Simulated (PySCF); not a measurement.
# C2H2F2O2: NMR shifts in gas and solvents

Aim: compute the NMR shifts of C2H2F2O2 (`O=C(O)C(F)F`), and see what a dielectric continuum does where one was used.

The runs use PySCF 2.14.0, with density-fitted response routines of our own; the level of theory stands in each step. All values are computed, except where a source is named. Atoms count from 0, in the outputs and in this text.

**The experiment to reproduce.**

From Wikipedia, Fluorine-19 nuclear magnetic resonance spectroscopy: ¹⁹F shift of F4, F5 against CFCl3 (phase not stated) -127 ppm.

The results are compared with them further down.

## Step 1: The starting structure

8 atoms, charge 0, multiplicity 1; geometry from: GFN2-xTB. The atoms were then displaced at random by about 0.01 Å, so the start is not that level's minimum.

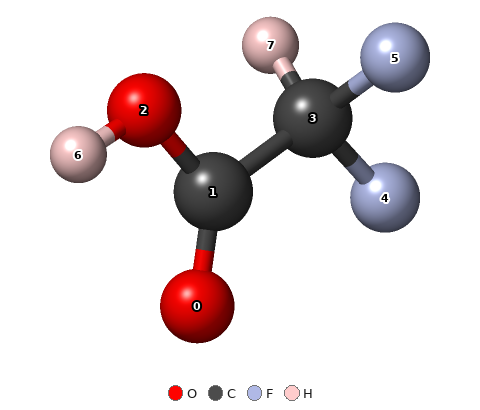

The starting geometry (oxygen red, carbon dark grey, fluorine light blue, hydrogen pink), atoms numbered; sticks join atoms by distance.

## Step 2: Relaxing the molecule at PBE0-D3(BJ)/def2-TZVP

Job settings and geometry (Å):

```
{"job": {"xc": "PBE0", "basis": "def2-TZVP", "d3": "d3bj", "grid": 2, "shake": 0.01, "kind": "geom"}, "charge": 0, "multiplicity": 1}
O      0.977790    -1.366700    -0.571590
C      0.546200    -0.335520    -0.093380
O      1.277530     0.599450     0.476640
C     -0.902560     0.084400    -0.021410
F     -1.724220    -0.876960    -0.557180
F     -1.138640     1.218580    -0.731750
H      2.253470     0.382850     0.429520
H     -1.234440     0.274750     1.016680
```

Run with:

```console
$ OMP_NUM_THREADS=1 python probes_run.py task.json out
```

This one command runs all jobs of the session in turn.

Output:

```text
step   0  E = -427.30290550  max force = 0.041123
step   1  E = -427.30345225  max force = 0.029790
step   2  E = -427.30520202  max force = 0.016295
step   3  E = -427.30693855  max force = 0.007919
step   4  E = -427.30734770  max force = 0.002283
step   5  E = -427.30737430  max force = 0.000753
step   6  E = -427.30737644  max force = 0.000388
optimisation converged
```

Run time: 87 s. Hardware: 1 thread of Intel Xeon Platinum 8488C, shared host; peak memory 0.75 GiB.

Relaxation path:

| step | energy from step 0 (eV) | largest force component (eV/Å) |
| --- | --- | --- |
| 0 | 0.0000 | 2.1146 |
| 1 | -0.0149 | 1.5319 |
| 2 | -0.0625 | 0.8379 |
| 3 | -0.1097 | 0.4072 |
| 4 | -0.1209 | 0.1174 |
| 5 | -0.1216 | 0.0387 |
| 6 | -0.1217 | 0.0200 |

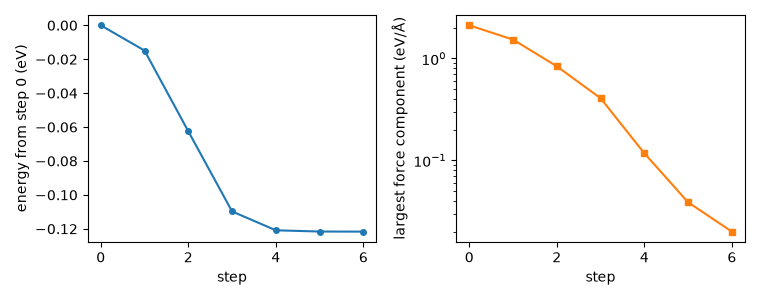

Energy and largest force along the relaxation.

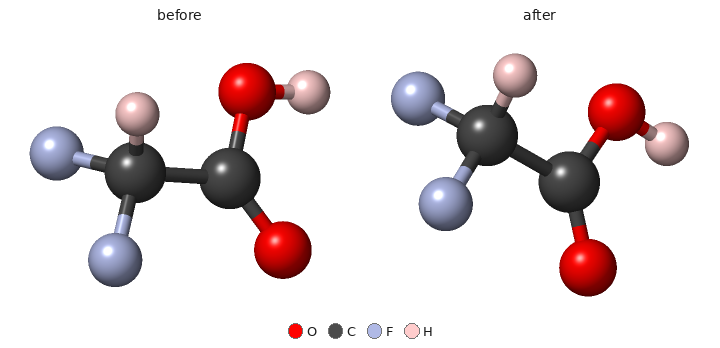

The geometry before (left) and after (right).

Distances of close pairs at the start and the end, largest changes first:

| bond | before (Å) | after (Å) | change (Å) |
| --- | --- | --- | --- |
| C3–F4 | 1.373 | 1.337 | -0.037 |
| O2–H6 | 1.001 | 0.968 | -0.033 |
| O0–C1 | 1.216 | 1.192 | -0.024 |
| C1–C3 | 1.510 | 1.533 | +0.023 |
| C1–O2 | 1.317 | 1.334 | +0.017 |
| C3–H7 | 1.106 | 1.095 | -0.011 |
| C3–F5 | 1.359 | 1.353 | -0.006 |

The end geometry stands in the next job.

| at the end point | value |
| --- | --- |
| point group (found at 0.08 Å tolerance) | C1 |
| rotational constants (GHz, main isotopes) | 5.583, 3.258, 2.299 |
| dipole moment (D) | 2.73 |

## Step 3: Shielding tensors: PBE0/pcSseg-2

Job settings and geometry (Å):

```
{"job": {"kind": "nmr", "xc": "PBE0", "basis": "pcSseg-2"}, "charge": 0, "multiplicity": 1}
O      0.405446    -1.347313    -1.016219
C      0.408110    -0.404469    -0.286808
O      1.495522     0.206621     0.186187
C     -0.847403     0.280946     0.263795
F     -1.933018    -0.404016    -0.109349
F     -0.922554     1.529360    -0.253110
H      2.268502    -0.236882    -0.192210
H     -0.820701     0.356909     1.355802
```

Level: GIAO PBE0/pcSseg-2 NMR shielding, non-relativistic, gas phase.

Output:

```text
coarse grid: 7760 points
cycle   1  E = -427.0915000517  dE =  1.137e+00  |g| = 1.127e+00  |ddm| = 1.991e+00
cycle   2  E = -426.5694122191  dE =  5.221e-01  |g| = 2.067e+00  |ddm| = 1.523e+00
cycle   3  E = -427.2912346184  dE = -7.218e-01  |g| = 3.166e-01  |ddm| = 1.112e+00
cycle   4  E = -427.3072014879  dE = -1.597e-02  |g| = 1.143e-01  |ddm| = 1.843e-01
cycle   5  E = -427.3093641778  dE = -2.163e-03  |g| = 1.740e-02  |ddm| = 5.589e-02
cycle   6  E = -427.3094224525  dE = -5.827e-05  |g| = 4.607e-03  |ddm| = 1.355e-02
cycle   7  E = -427.3094262208  dE = -3.768e-06  |g| = 1.136e-03  |ddm| = 2.979e-03
final grid: 78784 points
cycle   8  E = -427.3012841197  dE = -7.124e-05  |g| = 9.565e-03  |ddm| = 2.730e-02
cycle   9  E = -427.3012492707  dE =  3.485e-05  |g| = 1.707e-02  |ddm| = 1.151e-02
cycle  10  E = -427.3012991687  dE = -4.990e-05  |g| = 1.963e-03  |ddm| = 7.855e-03
cycle  11  E = -427.3012998183  dE = -6.496e-07  |g| = 5.387e-04  |ddm| = 1.092e-03
cycle  12  E = -427.3012998647  dE = -4.644e-08  |g| = 9.533e-05  |ddm| = 2.330e-04
cycle  13  E = -427.3012998664  dE = -1.676e-09  |g| = 2.306e-05  |ddm| = 7.033e-05
cycle  14  E = -427.3012998665  dE = -8.174e-11  |g| = 5.792e-06  |ddm| = 1.310e-05
converged SCF energy = -427.3012998665

GIAO shielding tensors (ppm)
atom      isotropic    diamagn.    paramagn.     s11        s22        s33       span
  0 O     -101.058     394.420    -495.477   -341.195   -256.009    294.031    635.226
  1 C       13.092     253.353    -240.262    -91.383     58.492     72.166    163.549
  2 O      130.619     388.397    -257.778    -28.608    170.999    249.465    278.073
  3 C       70.989     237.174    -166.186     50.014     70.197     92.755     42.741
  4 F      318.390     465.801    -147.411    220.781    332.929    401.459    180.678
  5 F      314.187     466.899    -152.713    190.682    347.442    404.436    213.754
  6 H       25.158      30.103      -4.945     20.430     22.082     32.960     12.530
  7 H       25.532      28.204      -2.672     22.640     25.414     28.541      5.901
```

Run time: 27 s. Hardware: 1 thread of Intel Xeon Platinum 8488C, shared host; peak memory 0.83 GiB.

The references, computed at this level on geometries of the same kind, shield at (ppm): ¹H TMS 31.52, ¹³C TMS 186.0, ¹⁹F CFCl3 174.3, ¹⁷O H2O 329.5. Their shielding less the atom's gives the shift. The references are single molecules in the gas phase, so shifts against H2O, NH3, PH3, H3PO4 or CFCl3 are not on the usual liquid scales and can be off by tens of ppm. Atoms listed in one row are averaged.

| atoms | environment | σ (ppm) | δ (ppm) | measured |
| --- | --- | --- | --- | --- |
| C1 | carboxylic acid carbon | 13.1 | 172.9 | – |
| C3 | sp3 CH bonded to 2 F, α to a carbonyl | 71.0 | 115.0 | – |
| H6 | hydrogen on an acid hydroxyl oxygen | 25.16 | 6.37 | – |
| H7 | hydrogen on an sp3 CH bonded to 2 F, α to a carbonyl | 25.53 | 5.99 | – |
| O0 | carbonyl oxygen | -101.1 | 430.6 | – |
| O2 | acid hydroxyl oxygen | 130.6 | 198.9 | – |
| F4, F5 | fluorine of a CF2 group | 316.3 | -142.0 | -127.0 |

Measured data from: Wikipedia, Fluorine-19 nuclear magnetic resonance spectroscopy, against CFCl3.

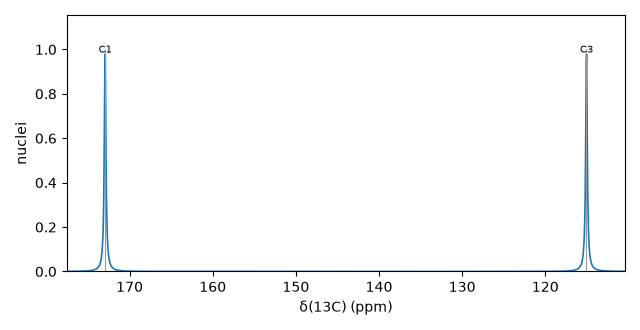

¹³C lines at the computed shifts, without couplings. Lines are broadened to a width of 0.23 ppm (Lorentzian).

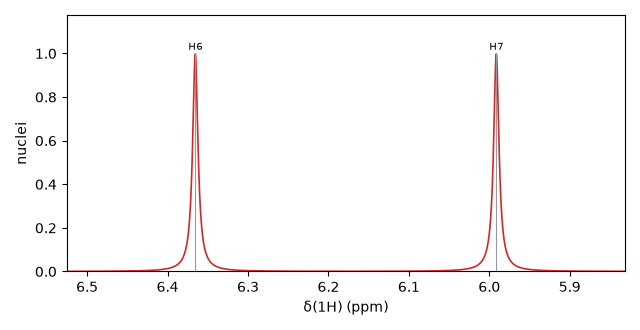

¹H lines at the computed shifts, without couplings. Lines are broadened to a width of 0.01 ppm (Lorentzian).

Charges from the same density, by scheme (e):

| atoms | Mulliken | IAO | Hirshfeld | ESP fit |
| --- | --- | --- | --- | --- |
| O0 | -0.36 | -0.42 | -0.25 | -0.48 |
| C1 | 0.37 | 0.52 | 0.20 | 0.60 |
| O2 | -0.32 | -0.48 | -0.16 | -0.59 |
| C3 | 0.56 | 0.41 | 0.14 | 0.37 |
| F4, F5 | -0.25 | -0.29 | -0.09 | -0.21 |

Mulliken charges:

| atom | value (e) |
| --- | --- |
| O0 | -0.36 |
| C1 | 0.37 |
| O2 | -0.32 |
| C3 | 0.56 |
| F4 | -0.24 |
| F5 | -0.26 |
| H6 | 0.24 |
| H7 | 0.02 |

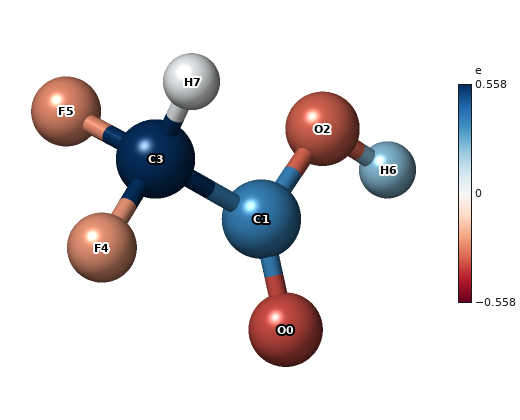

Mulliken charges, as colours on the atoms.

Mayer bond orders: O0–C1 2.02, C1–O2 1.15, C1–C3 0.92, C3–F4 1.02, C3–F5 0.98.

The fields below are evaluated on a grid from the run's orbitals.

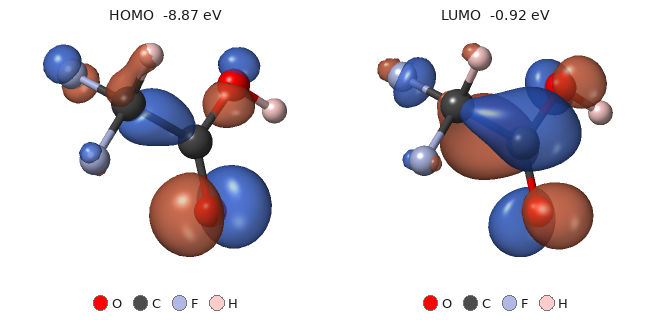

Frontier orbitals at PBE0/pcSseg-2; each surface holds 70 % of the orbital's density, blue and red mark the sign.

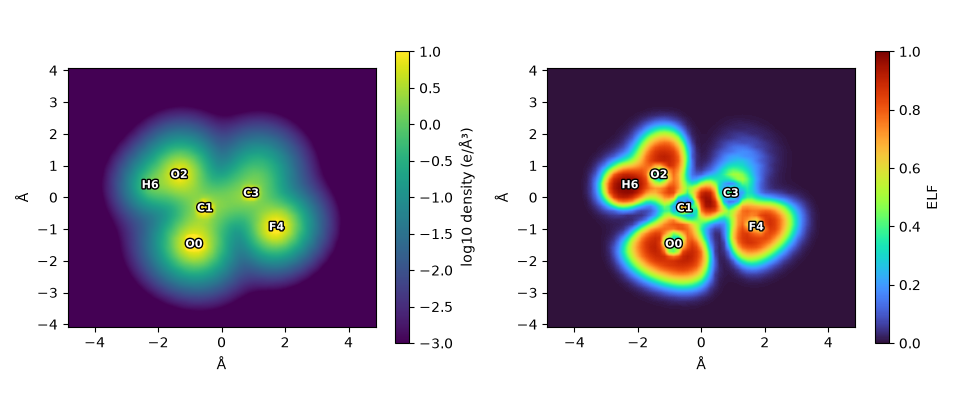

Density (left) and ELF (right) in a plane through or near 6 of the atoms.

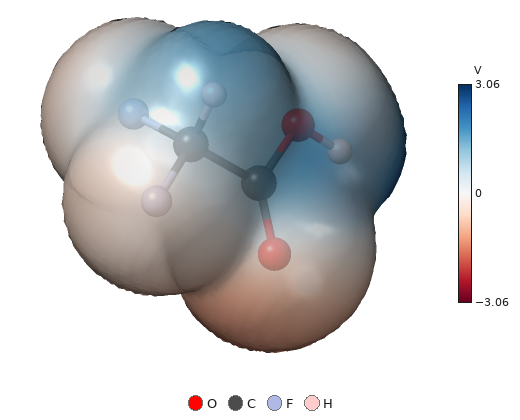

The potential that a unit positive charge feels on the 0.002 e/bohr³ surface, from the 1st to the 99th percentile, from -1.37 V near O0 to 3.06 V near H6.

## Step 4: NMR shieldings: KT3/pcSseg-2

The job, as its differences from that of step 3:

```diff
@@ -1,2 +1,2 @@
-{"job": {"kind": "nmr", "xc": "PBE0", "basis": "pcSseg-2"}, "charge": 0, "multiplicity": 1}
+{"job": {"kind": "nmr", "xc": "KT3", "basis": "pcSseg-2", "pop": false}, "charge": 0, "multiplicity": 1}
 O      0.405446    -1.347313    -1.016219
```

Level: GIAO KT3/pcSseg-2 NMR shielding, non-relativistic, gas phase.

Output:

```text
coarse grid: 7760 points
cycle   1  E = -432.9503660311  dE =  1.144e+00  |g| = 1.358e+00  |ddm| = 1.974e+00
cycle   2  E = -431.5453756092  dE =  1.405e+00  |g| = 3.016e+00  |ddm| = 2.708e+00
cycle   3  E = -433.1734639760  dE = -1.628e+00  |g| = 6.382e-01  |ddm| = 2.340e+00
cycle   4  E = -433.2452061072  dE = -7.174e-02  |g| = 2.378e-01  |ddm| = 4.314e-01
cycle   5  E = -433.2548580151  dE = -9.652e-03  |g| = 5.606e-02  |ddm| = 1.359e-01
cycle   6  E = -433.2555434281  dE = -6.854e-04  |g| = 1.265e-02  |ddm| = 5.321e-02
cycle   7  E = -433.2555787808  dE = -3.535e-05  |g| = 2.037e-03  |ddm| = 1.070e-02
cycle   8  E = -433.2555791576  dE = -3.768e-07  |g| = 1.494e-03  |ddm| = 1.865e-03
final grid: 78784 points
cycle   9  E = -433.2609990784  dE = -4.131e-04  |g| = 2.926e-02  |ddm| = 1.015e-01
cycle  10  E = -433.2607168175  dE =  2.823e-04  |g| = 5.146e-02  |ddm| = 3.770e-02
cycle  11  E = -433.2611197052  dE = -4.029e-04  |g| = 3.251e-03  |ddm| = 2.535e-02
cycle  12  E = -433.2611207857  dE = -1.081e-06  |g| = 2.292e-03  |ddm| = 2.695e-03
cycle  13  E = -433.2611216806  dE = -8.949e-07  |g| = 6.430e-04  |ddm| = 1.315e-03
cycle  14  E = -433.2611217607  dE = -8.006e-08  |g| = 1.560e-04  |ddm| = 4.654e-04
cycle  15  E = -433.2611217644  dE = -3.693e-09  |g| = 5.214e-05  |ddm| = 9.326e-05
cycle  16  E = -433.2611217648  dE = -4.628e-10  |g| = 8.372e-06  |ddm| = 3.196e-05
converged SCF energy = -433.2611217648

GIAO shielding tensors (ppm)
atom      isotropic    diamagn.    paramagn.     s11        s22        s33       span
  0 O      -70.265     394.417    -464.682   -273.978   -214.780    277.964    551.941
  1 C       21.851     254.120    -232.269    -72.919     67.599     70.873    143.792
  2 O      127.112     387.334    -260.223    -20.234    159.592    241.977    262.211
  3 C       69.642     238.274    -168.633     46.108     70.005     92.811     46.702
  4 F      301.932     467.536    -165.605    204.612    321.692    379.492    174.879
  5 F      297.020     469.060    -172.040    173.596    335.521    381.942    208.346
  6 H       25.524      30.492      -4.968     20.790     23.097     32.685     11.895
  7 H       25.434      28.650      -3.216     22.634     25.287     28.380      5.746
```

Run time: 29 s. Hardware: 1 thread of Intel Xeon Platinum 8488C, shared host; peak memory 0.68 GiB.

In short: δ C1 161.4, C3 113.6, O0 395.6, O2 198.2, H7 6.20, H6 6.11 ppm.

(Part 1 of 2 ends here.)
